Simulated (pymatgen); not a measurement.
# Sr₂TiFeO₆: X-ray and neutron lines compared

Sr₂TiFeO₆ (space group Fm3̄m, No. 225); a = 7.883 Å (computed by DFT). The two patterns below are simulations from the same structure, for Co Kα₁ radiation (1.7890 Å) and neutrons of 1.225 Å (without magnetic scattering). The axis Q = 4π sin θ/λ doesn’t depend on the wavelength, so lines of the same planes stand at the same place.

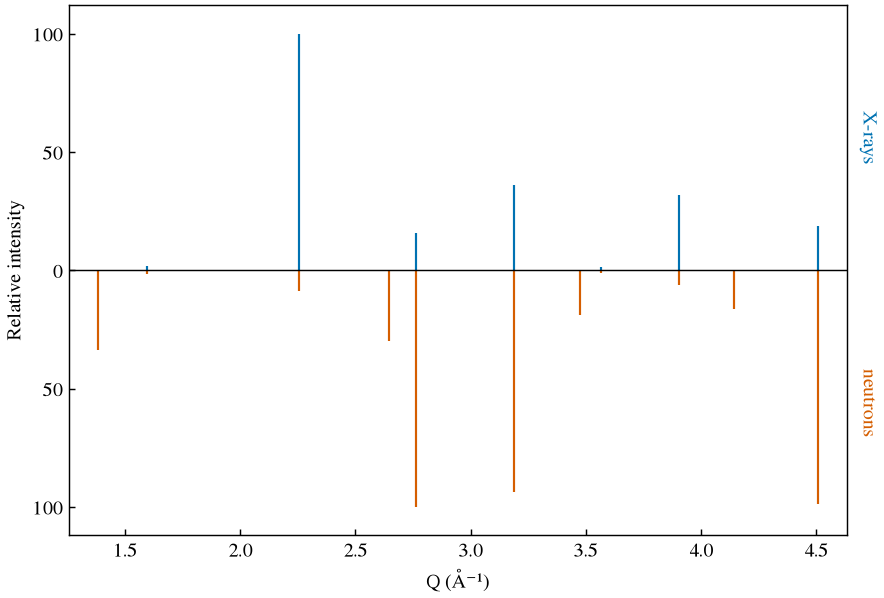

In the range that both cover, (220) (d = 2.787 Å) is the strongest line with X-rays and (222) (d = 2.276 Å) with neutrons. (222) goes from 16 % with X-rays to 100 % with neutrons. (220) goes from 100 % with X-rays to 9 % with neutrons. X-rays scatter from electrons, so Sr with 38 of them outweighs O with 8, and the atoms' scattering falls off towards high Q. Neutrons scatter from nuclei, without such a fall-off, and with scattering lengths that have nothing to do with the number of electrons: 7.0 fm for Sr, 9.4 fm for Fe, −3.4 fm for Ti and 5.8 fm for O. The negative sign of Ti means a phase opposite to that of the other nuclei. The X-ray pattern was computed with B factors of 0.9 to 1.2 Å², the neutron pattern with the atoms at rest. Both patterns are scaled to their strongest line in the range shown; lines under about 1 % are missing. The structure is taken as given: this run doesn't tell whether it is the form that the compound takes at room conditions.

What the underlying runs cost (pymatgen, Sr2TiFeO6), all on 1 thread of AMD EPYC 7R43 (Zen 3), shared host:

| run | wall time |
| --- | --- |
| X-ray powder pattern | 2.9 s |
| neutron powder pattern | 2.9 s |
